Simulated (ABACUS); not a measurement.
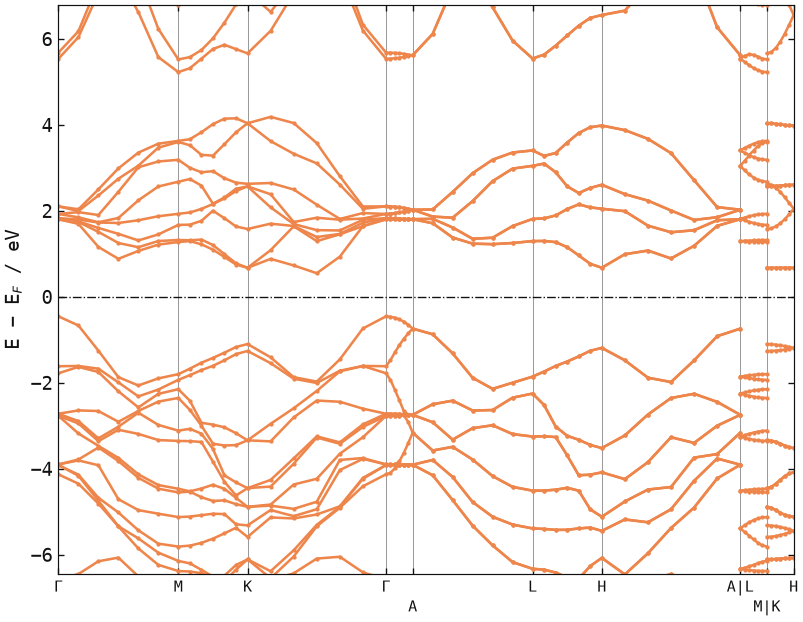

Band structure. Energies are counted from the Fermi level. The path has few k points, so lines between them are rough.

Question: Which Bravais lattice do the labels of the path belong to?

Answer: A hexagonal (primitive) lattice: the path Γ–M–K–Γ–A–L–H–A|L–M|K–H runs through the special points of its Brillouin zone.

System: MoS2, space group P6_3/mmc, 6 atoms in the cell; a = 3.169 Å, c = 12.324 Å (hexagonal axes).

ABACUS; r2SCAN, SG15 ONCV 1.2 PBE, no spin polarisation, no spin-orbit coupling, 1279 eV cutoff, Fermi-Dirac smearing of 0.05 eV.

Question: Metal, semiconductor or insulator, and what is the gap?

Answer: A semiconductor. The gap along this path is 1.00 eV and indirect, from the valence-band top at Γ to the conduction-band bottom between K and Γ; the smallest direct gap is 1.77 eV, at K.

Question: How much do the top valence band and the lowest conduction band disperse along the path?

Answer: The top valence band spans 1.7 eV and the lowest conduction band 1.3 eV.

Question: How many bands meet at the valence-band top?

Answer: The top valence level at Γ is a single band, not degenerate (spin aside).

The density is read from an earlier self-consistent run, whose mesh may be coarse. The potentials were made for another functional. Spin-orbit coupling is left out, which matters for Mo. LDA, GGA and most meta-GGA functionals understate gaps.

Time and hardware: a run of the ABACUS calculation behind this (6 atoms in its input, one SCF iteration) took 8.8 min on 4 MPI ranks of AMD EPYC 7R43 (Zen 3). Command: `OMP_NUM_THREADS=1 mpirun -np 4 abacus > log`. The host was shared with other jobs, which can slow a run.
